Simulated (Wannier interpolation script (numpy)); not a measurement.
# Pd: spin Hall effect against filling

Pd (space group Im3̄m, No. 229), a = 3.145 Å. The sum runs over 144 × 144 × 144 k-points of a Wannier model, built from a PBEsol run with spin–orbit coupling in the unnamed code on 6 × 6 × 6 points, with Fermi occupations at 300 K. The component σ^z_xy gives the flow along x of spin along z when the field points along y; the unit is (ħ/e) S/cm, and numbers given in ħ/2e are twice as large. In this cubic crystal one number holds for every such set of perpendicular axes, up to the sign.

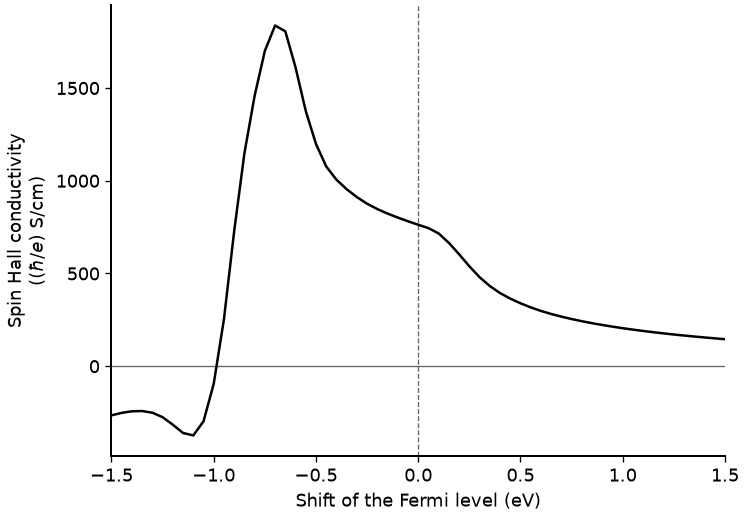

At the Fermi level the spin Hall conductivity is 762 (ħ/e) S/cm. Moving the Fermi level by 0.1 eV either way leaves it at 715 to 801 (ħ/e) S/cm. The curve crosses zero at about −1.00 eV. The curve lies farthest from zero at −0.70 eV, with 1840 (ħ/e) S/cm. Other potentials or Wannier functions can move such values by a tenth or more. Small kinks in the curve can come from the finite mesh. Across the transition series the intrinsic value tends to be negative up to about half filling of the d shell and positive beyond. Pd, with 10 valence electrons, follows that rule. Moving along the axis means filling or emptying the same bands, so it only hints at what an alloy would do. Only the intrinsic part is computed, which comes from the bands of the perfect crystal; scattering at impurities adds to it in experiment. Pd normally takes another structure (Fm3̄m).

The underlying crystal structure is not the ambient form of Pd, or its cell was measured under non-ambient conditions.

Cost of the run (Wannier interpolation script, sums over meshes up to 144×144×144, PBEsol, spin-orbit, Pd, 1 atom, k-mesh 6×6×6, cutoff 420 eV): 1.8 min of wall time on 2 threads of Arm Neoverse N1, shared host. The earlier runs whose files it reads are not counted.
